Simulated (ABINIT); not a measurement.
# Band structure of NaHF₂

NaHF₂, trigonal, space group R3̄m (No. 166), with a = 3.474 Å and c = 13.750 Å. The plot shows bands taken from a PBEsol calculation by ABINIT (a plane-wave cutoff of 1034 eV). Dots are the computed points. Zero is the top of the valence band.

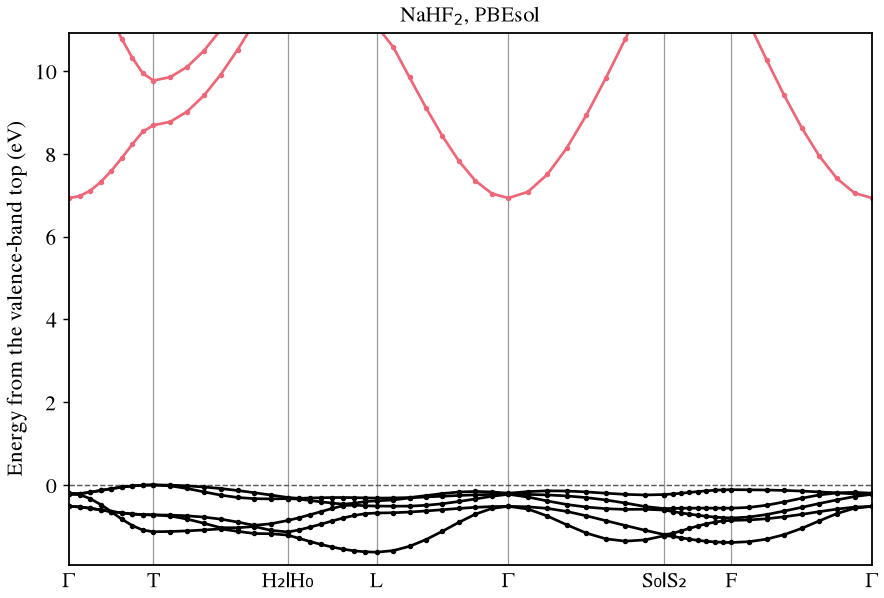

## Questions

1. Where on the path does the valence band peak?
2. Where is the bottom of the conduction band?
3. Is the gap on this path direct, and how large is it?

## Answers

1. At T.
2. At Γ.
3. Indirect, 6.93 eV; the smallest vertical gap is 7.13 eV.

PBEsol as a rule gives too small a gap, so the measured one is probably larger.

Measured cost of this study's runs, whether or not they are used above (ABINIT, PBEsol, NaHF2, 4 atoms, cutoff 38 Ha), all on 4 MPI ranks of Intel Xeon 6975P-C (Granite Rapids), shared host:

| run | k-mesh | wall time |
| --- | --- | --- |
| SCF | 8×8×8 | 60 s |
| bands | – | 17 s |

Each time is that of one step. Some steps read the files of earlier runs, which need not all be listed here.
